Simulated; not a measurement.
# Charge state 0 of Cl_O in SiO2 (P3_221), part 3 of 3

Aim: the structure, spin and electronic states of Cl_O in SiO2 (P3_221) with charge 0. The model is a cell of 72 host atoms with 1 O taken out and 1 Cl put in.

Plane-wave PAW DFT, PBEsol, HSE06 and PBE0; relaxation and single points of a defect supercell.

So far. Step 2 (Relaxing the atoms, PBEsol): Among the bonds that opened: Si11–Cl5 1.62 to 2.60 Å.

## Step 4: Single point

Level of this step: plane-wave PAW DFT, HSE06; single point of a supercell; PAW set soft_1.

This run also reports how far each state near the gap is spread, and the spin density at the nuclei.

q0_M1.hyb/input.yaml reads:

```yaml
crystal:
  checkpoint: "../q0_M1.hrelax.run"
  host: checkpoint
basis:
  ecutwfc: 420
  xc_grid: 2
hamiltonian:
  xc: hse06
  pseudopotentials: { kind: paw, paw: { folder: soft_1 } }
kpoints:
  mp_grid: { grid: [1, 1, 1] }
magnetization:
  spin_polarized: true
  initial_magnetization: 1
  spin_locking: { lock_magnetization: hard }
scf:
  occupations: { method: fixed }
  max_iter: 100
output:
  forces: true
  charged_corrections:
    epsilon: [2.49, 2.49, 2.52]
    static_epsilon: [4.63, 4.63, 4.85]
    defect_position: [0.293754, 0.427321, 0.440657]
  eigenvalues: true
  eigenstates: { localisation: true }
  populations: true
  efg: {}
  write_density: true
  write_potential: true
  volumetric_format: npy
checkpoint:
  read: "../q0_M1.hrelax.run"
  write: "../q0_M1.hyb.run"
  compress: false
  write_wavefunctions: false
  write_every: 100000
```

Launch:

```sh
dft run input.yaml --threads 8 --pin off --max-ram 18841MiB --backend cpu --events-out ev --progress --plain --runs-dir out
```

Numbers of over 12 decimals in the logs are rounded to 6 here.

What it wrote:

```text
[...]
Crystal: 72 atoms, lattice volume = 923.038 Å³
Basis set: ecut = 420 eV, 18049 PW (Γ), exchange–correlation on 144×144×150 points (8 copies of the dense FFT grid, shifted against one another)
Bands: 265, of which v1, the nominal top of the filled ones, is band 193 counted from 1 (192 counted from 0)
Symmetry: 1 space group operations
[...]
k-points: 1
[...]
Stability of the state it starts from, as read at its close in the collinear treatment: not read, because the functional holds exact exchange (a hybrid, or Hartree-Fock), whose exchange loop this test does not read (fock_operator); its run was given moments
[...]
Frozen-core exchange: fock
[...]
atom  36  O  V_zz =    +9.328579   η = 0.2155   by run symmetry: allowed
[...]
--- Band table (eV) ---
[...]
--- Löwdin populations: 72 sites ---
  site symbol       q [e]    m [muB]
     0     Si      2.1988     0.0005
     1     Si      2.2021     0.0002
  [... 1 atom left out ...]
     3      O      6.7720     0.0016
     4     Cl      7.1246     0.0841
  [... 1 atom left out ...]
     6      O      6.7776     0.0311
  [... 3 atoms left out ...]
    10     Si      2.6922     0.6818
  [... 3 atoms left out ...]
    14      O      6.7683     0.0895
  [... 1 atom left out ...]
    16      O      6.7886     0.0169
  [... 3 atoms left out ...]
    20     Si      2.3469    -0.0016
  [... 3 atoms left out ...]
    24      O      6.7762     0.0000
  [... 1 atom left out ...]
    26      O      6.7867     0.0007
  [... 8 atoms left out ...]
    35      O      6.7883     0.0012
  [... 36 atoms left out ...]
  spilling = 0.013876 (of n_electrons = 385.000000)
[key lines of the parts left out:]
Magnetization: 1.0000 μB (193.0000 up, 192.0000 down)
Free energy (F): -43095.247261 eV
Fermi energy:    5.235904 (↑ 5.235904, ↓ 1.301951) eV
```

The job ended after 92 s (8 threads of Arm Neoverse V1, shared host; peak memory 2.5 GiB; 11 min of CPU time).

From eigenstates.tsv, first k-point; energies on the run's zero. The participation number counts the atoms that a state is spread over, of 72; bands count from 0.

| spin | band | energy (eV) | occupation | participation | largest share on | share |
| --- | --- | --- | --- | --- | --- | --- |
| down | 186 | 1.003 | 1.00 | 29.0 | O42 | 0.07 |
| down | 187 | 1.034 | 1.00 | 21.0 | Cl5 | 0.12 |
| down | 188 | 1.069 | 1.00 | 24.6 | O54 | 0.08 |
| down | 189 | 1.127 | 1.00 | 29.2 | O17 | 0.09 |
| down | 190 | 1.175 | 1.00 | 24.7 | Cl5 | 0.10 |
| down | 191 | 1.302 | 1.00 | 10.5 | Cl5 | 0.24 |
| down | 192 | 8.123 | 0.00 | 5.6 | Si11 | 0.39 |
| down | 193 | 9.233 | 0.00 | 35.5 | Si11 | 0.12 |
| down | 194 | 10.669 | 0.00 | 14.6 | Si21 | 0.18 |
| down | 195 | 10.865 | 0.00 | 52.0 | Cl5 | 0.05 |
| down | 196 | 11.086 | 0.00 | 50.1 | O44 | 0.04 |
| up | 187 | 1.020 | 1.00 | 29.3 | Cl5 | 0.07 |
| up | 188 | 1.058 | 1.00 | 27.9 | O54 | 0.07 |
| up | 189 | 1.113 | 1.00 | 30.4 | O17 | 0.09 |
| up | 190 | 1.151 | 1.00 | 28.5 | O31 | 0.06 |
| up | 191 | 1.243 | 1.00 | 17.9 | Cl5 | 0.15 |
| up | 192 | 5.236 | 1.00 | 3.2 | Si11 | 0.51 |
| up | 193 | 9.031 | 0.00 | 67.0 | O62 | 0.02 |
| up | 194 | 10.531 | 0.00 | 13.1 | Si21 | 0.17 |
| up | 195 | 10.766 | 0.00 | 38.4 | Si11 | 0.07 |
| up | 196 | 11.043 | 0.00 | 52.8 | O44 | 0.04 |
| up | 197 | 11.212 | 0.00 | 48.4 | O25 | 0.05 |

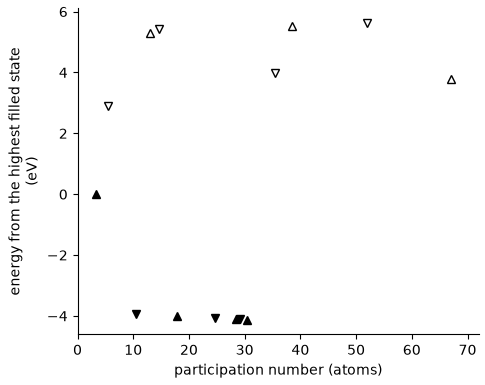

States next to the filling edge at the first k-point: energy against spread. Filled marks are occupied, open marks empty; triangles up and down are the spins.

Under HSE06 at the zone centre alone, the highest filled state is spin up, spread over 3 of 72 atoms, and the lowest empty one, 2.89 eV above it, is spin down, spread over 6 of 72 atoms.

Valence electrons by atom (Löwdin), nearest atoms first, with the excess over far atoms of the same element, which can also hold differences between inequivalent host sites (the log counts sites from 0):

| atom | distance from the centre (Å) | electrons | excess |
| --- | --- | --- | --- |
| Cl5 | 1.15 | 7.125 | - |
| Si11 | 1.81 | 2.692 | 0.489 |
| Si21 | 1.95 | 2.347 | 0.144 |
| O4 | 2.62 | 6.772 | -0.016 |
| O17 | 2.64 | 6.789 | 0.000 |
| O25 | 2.64 | 6.776 | -0.012 |
| O7 | 2.74 | 6.778 | -0.011 |
| O15 | 3.05 | 6.768 | -0.020 |

The largest moments in the atoms' spheres: Si11 0.10, O15 0.08, Cl5 0.08, O7 0.03, O17 0.02, Si3 0.00 μB.

Contact couplings A = (2/3) μ0 ge μB gN μN ρs / (2S h), for each element's most abundant magnetic isotope:

| atom | isotope | distance from the centre (Å) | contact spin density (e/Å³) | A (MHz) |
| --- | --- | --- | --- | --- |
| Si11 | 29Si | 1.81 | 9.67 | -1273.0 |
| Cl5 | 35Cl | 1.15 | 1.44 | 93.8 |
| O7 | 17O | 2.74 | 1.02 | -92.0 |
| O15 | 17O | 3.05 | 0.702 | -63.1 |
| O17 | 17O | 2.64 | 0.537 | -48.3 |
| Si3 | 29Si | 4.13 | 0.255 | -33.5 |
| Si46 | 29Si | 4.20 | 0.153 | -20.2 |
| O53 | 17O | 3.47 | 0.0966 | -8.7 |
| Si10 | 29Si | 3.68 | -0.0460 | 6.1 |
| O51 | 17O | 5.15 | 0.0498 | -4.5 |

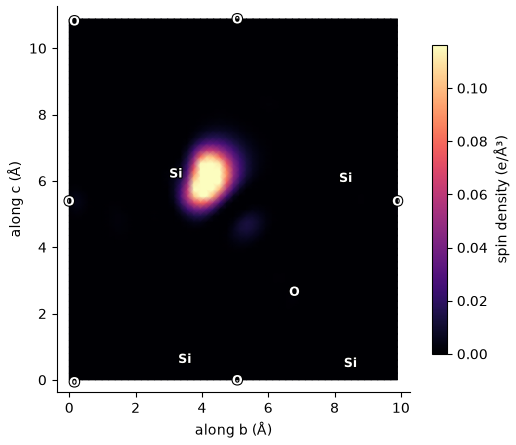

Spin density in the bc plane at fractional x = 0.294, through the centre, with atoms of Si and O within 0.45 Å of it.

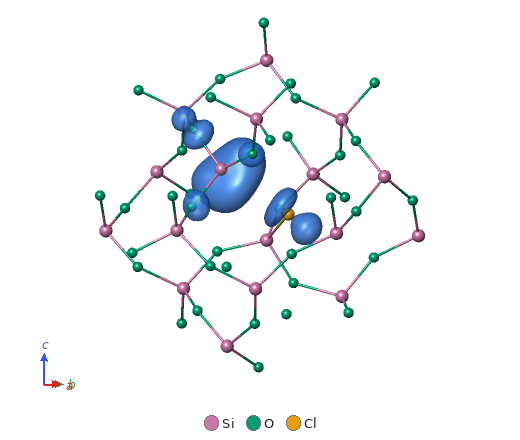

Surface of spin density = 0.028 e/Å³, which holds about 70 % of the integral of its size. Atoms within 5.5 Å of the centre are drawn. Bonds to atoms that aren't drawn are left out.

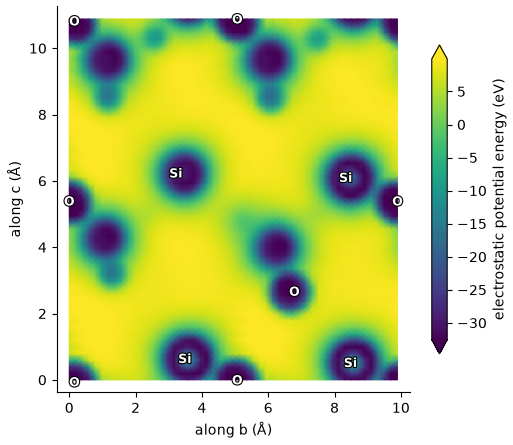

Electrostatic potential energy in the bc plane at fractional x = 0.294, through the centre, with atoms of Si and O within 0.45 Å of it. With pseudopotentials it is smooth inside the atoms' cores, unlike the true potential.

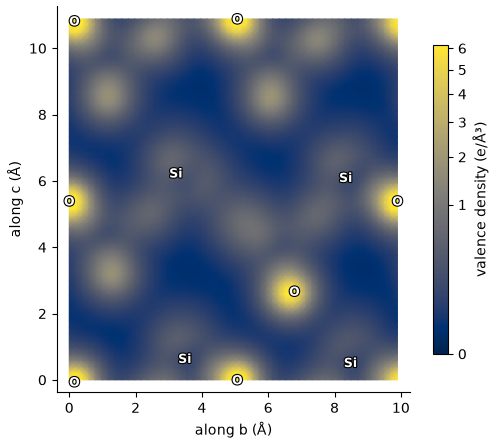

Valence density in the bc plane at fractional x = 0.294, through the centre, with atoms of Si and O within 0.45 Å of it. It is the smooth field of the valence electrons, not physical close to the nuclei. The colour scale is stretched toward low values.

## Step 5: Single point

The energy is taken again at one point at (¼, ¼, ¼), on the same structure.

The sampling is now one point at (¼, ¼, ¼).

q0_M1.hybq/input.yaml, as its differences from q0_M1.hyb/input.yaml of step 4:

```diff
@@ -10,3 +10,3 @@
 kpoints:
-  mp_grid: { grid: [1, 1, 1] }
+  mp_grid: { grid: [1, 1, 1], shift: [0.25, 0.25, 0.25] }
 magnetization:
@@ -25,11 +25,5 @@
   eigenvalues: true
-  eigenstates: { localisation: true }
-  populations: true
-  efg: {}
-  write_density: true
-  write_potential: true
-  volumetric_format: npy
 checkpoint:
   read: "../q0_M1.hrelax.run"
-  write: "../q0_M1.hyb.run"
+  write: "../q0_M1.hybq.run"
   compress: false
```

What it wrote:

```text
[...]
Warning: kpoints.mp_grid.shift: disabling space-group detection — at a shift other than 0 and half a step a hybrid functional's run that is held to the crystal's symmetry can end above its lowest state, and by default nothing tells of it, so the full k-mesh [...]
[...]
Crystal: 72 atoms, lattice volume = 923.038 Å³
Basis set: ecut = 420 eV, 18049 PW (Γ), exchange–correlation on 144×144×150 points (8 copies of the dense FFT grid, shifted against one another)
Bands: 265, of which v1, the nominal top of the filled ones, is band 193 counted from 1 (192 counted from 0)
Symmetry: 1 space group operations
k-points: 1
[...]
Frozen-core exchange: fock
[...]
SCF iter   5: F=-43095.275909 eV  HF=-43095.275916 eV  |F-HF|=7.09e-6  |Δ(HF+E_count)|=   9.12e-5  Δρ=3.98e-5 (↑3.98e-5 ↓3.79e-5)  dr2=1.66e-5  dr2_m=1.57e-6  M=1.000 μB ∫|m|=1.060 μB  ethr=4.43e-9  ⟨swp⟩=9.0  Hψ=2805  notcnv=0
[...]
Fermi energy:    5.271301 (↑ 5.271301, ↓ 1.273064) eV
[...]
--- Forces (eV/Å), atoms counted from 1 ---
  atom   1  Si     0.00887115     0.01212550     0.00682758
  atom   2  Si    -0.00263397    -0.00453197     0.01236842
  [... 1 atom left out ...]
  atom   4  O      0.01415599    -0.02040480    -0.00414826
  atom   5  Cl     0.00833874     0.00438317    -0.00924267
  [... 1 atom left out ...]
  atom   7  O     -0.00765816    -0.01159476    -0.01751437
  [... 3 atoms left out ...]
  atom  11  Si     0.00328889     0.02290749    -0.01227422
  [... 3 atoms left out ...]
  atom  15  O     -0.00829008    -0.00847802     0.02957797
  [... 1 atom left out ...]
  atom  17  O      0.00726029     0.00799391     0.00861935
  [... 3 atoms left out ...]
  atom  21  Si     0.02336559     0.00476440    -0.01047613
  [... 3 atoms left out ...]
  atom  25  O      0.01189378    -0.00202569     0.00114521
  [... 1 atom left out ...]
  atom  27  O     -0.01090567     0.00714913     0.01912175
  [... 8 atoms left out ...]
  atom  36  O     -0.00683952    -0.00272023     0.00097703
  [... 36 atoms left out ...]
  max |Σ_I F_I| component: 2.80e-4 eV/Å
--- Band table (eV) ---
[...]
[key lines of the parts left out:]
Magnetization: 1.0000 μB (193.0000 up, 192.0000 down)
Free energy (F): -43095.275211 eV
```

Run time: 6.1 min. Hardware: 8 threads; peak memory 4.3 GiB; 45 min of CPU time.

Under HSE06 at one point at (¼, ¼, ¼) the largest force component on this structure is 0.03 eV/Å. Filled and empty levels lie 3.03 eV apart.

The largest moments in the atoms' spheres: Si11 0.11, O15 0.08, Cl5 0.08, O7 0.03, O17 0.02, O53 0.00 μB.

## Step 6: Single point, PBE0

PBE0 on the same structure is run to see how far the result rests on the functional; the sampling changes too, to the zone centre alone, so differences hold both changes.

The sampling is now the zone centre alone.

q0_M1.hyb2/input.yaml, as its differences from q0_M1.hybq/input.yaml of step 5:

```diff
@@ -7,6 +7,6 @@
 hamiltonian:
-  xc: hse06
+  xc: pbe0
   pseudopotentials: { kind: paw, paw: { folder: soft_1 } }
 kpoints:
-  mp_grid: { grid: [1, 1, 1], shift: [0.25, 0.25, 0.25] }
+  mp_grid: { grid: [1, 1, 1] }
 magnetization:
@@ -27,3 +27,3 @@
   read: "../q0_M1.hrelax.run"
-  write: "../q0_M1.hybq.run"
+  write: "../q0_M1.hyb2.run"
   compress: false
```

What it wrote:

```text
[...]
Warning: checkpoint.read: hamiltonian.xc differs: saved hse06, current pbe0; the SCF iterates under this deck's functional from the saved state
Warning: checkpoint.read: where the exact-exchange loop starts from the saved orbitals it accepts no state on its first cycle, because this run solves another Hamiltonian than the state is shown to have been converged in: a small first step does not show that [...]
[...]
Crystal: 72 atoms, lattice volume = 923.038 Å³
Basis set: ecut = 420 eV, 18049 PW (Γ), exchange–correlation on 144×144×150 points (8 copies of the dense FFT grid, shifted against one another)
Bands: 265, of which v1, the nominal top of the filled ones, is band 193 counted from 1 (192 counted from 0)
Symmetry: 1 space group operations
[...]
k-points: 1
[...]
Frozen-core exchange: fock
[...]
Fermi energy:    4.836996 (↑ 4.836996, ↓ 0.897445) eV
[...]
--- Forces (eV/Å), atoms counted from 1 ---
  atom   1  Si     0.00497019     0.00454550     0.00280620
  atom   2  Si    -0.00455779    -0.00358608     0.01040086
  [... 1 atom left out ...]
  atom   4  O      0.01763740    -0.00184994     0.00932222
  atom   5  Cl     0.00008155    -0.00331779    -0.00250544
  [... 1 atom left out ...]
  atom   7  O     -0.00774735     0.01693787     0.00352570
  [... 3 atoms left out ...]
  atom  11  Si     0.01776896    -0.01207030    -0.00027219
  [... 3 atoms left out ...]
  atom  15  O      0.00050737    -0.00034579     0.00303423
  [... 1 atom left out ...]
  atom  17  O     -0.01605395     0.01753002    -0.01283111
  [... 3 atoms left out ...]
  atom  21  Si     0.00587193     0.00111352    -0.01666054
  [... 3 atoms left out ...]
  atom  25  O      0.02522928     0.00367096     0.00982905
  [... 1 atom left out ...]
  atom  27  O      0.01187359     0.00615267     0.02055201
  [... 8 atoms left out ...]
  atom  36  O      0.00680397    -0.00081032     0.00063740
  [... 36 atoms left out ...]
  max |Σ_I F_I| component: 2.31e-4 eV/Å
--- Band table (eV) ---
[...]
[key lines of the parts left out:]
Magnetization: 1.0000 μB (193.0000 up, 192.0000 down)
Free energy (F): -43103.820995 eV
```

Run time: 1.9 min. Hardware: 8 threads; peak memory 2.5 GiB.

Under PBE0 at the zone centre alone the largest force component on this structure is 0.03 eV/Å. Filled and empty levels lie 3.66 eV apart, against 2.89 eV under HSE06 at the same k-points.

The largest moments in the atoms' spheres: Si11 0.10, O15 0.08, Cl5 0.08, O7 0.03, O17 0.02, Si3 0.00 μB.

## Step 7: Results

```yaml
charge: 0
total_moment: 1.00 μB, locked in the input
energy_gained_in_the_first_finished_relaxation_of_this_state_as_set_up: 12.40 eV, from the randomly displaced start
largest_displacement_from_the_ideal_sites_hse06: 1.16 Å, counted against the far atoms
neighbours_of_cl5_hse06: Si 2.04, Si 2.63, O 2.73, O 2.81, O 2.90, O 2.95, O 2.98 Å
move_of_cl5_off_its_site: 1.16 Å
highest_filled_state_at_the_first_k_point: spin up, spread over 3 of 72 atoms
lowest_empty_state_at_the_first_k_point: 2.89 eV above it, spin down, spread over 6 of 72 atoms
largest_moment_in_an_atom_s_sphere: 0.10 μB on Si11, 1.8 Å from the centre
largest_contact_hyperfine_coupling: -1273 MHz (29Si, Si11)
largest_moment_in_an_atom_s_sphere: 0.11 μB on Si11, 1.8 Å from the centre
largest_moment_in_an_atom_s_sphere: 0.10 μB on Si11, 1.8 Å from the centre
```

What this shows: At charge 0 the cell relaxes by 12.40 eV from its start (a figure that depends in part on that start) in its first finished relaxation; after the last one (HSE06) atoms stand up to 1.16 Å from the ideal sites; at the first k-point the highest filled state is spread over 3 of 72 atoms and the lowest empty one lies 2.89 eV above it. The energy fell by 12.405 eV from the randomly displaced start; against the sites as typed, Cl5 ends farthest off, by 1.12 Å, once the mean shift is taken out. Cl5 ends 1.12 Å from where it was put, so the defect's name tells the start alone. Under HSE06, from the first step to the last the energy fell by 0.201 eV, and the largest move was 0.10 Å (Cl5). What this leaves open: sampling at the zone centre alone can move energies of charged and open-shell states by tenths of an eV or more in cells of this size; the structures are those of HSE06.

[Logs are printed without paths, hosts, clocks, repeated set-up lines and the standing remarks that a program may print on its own settings, such as how far it seeks lower states.]

[Hosts, paths, dates, database ids (printed as entryN), source tags and the programs' standing remarks are cut or masked in the printed files.]

[A defect's name tells the site on which it was built; relaxed atoms can leave that site.]

[For some hosts the program warned that the k-mesh of the response run may be too coarse for force constants and the static dielectric constant; such warnings are not shown here.]
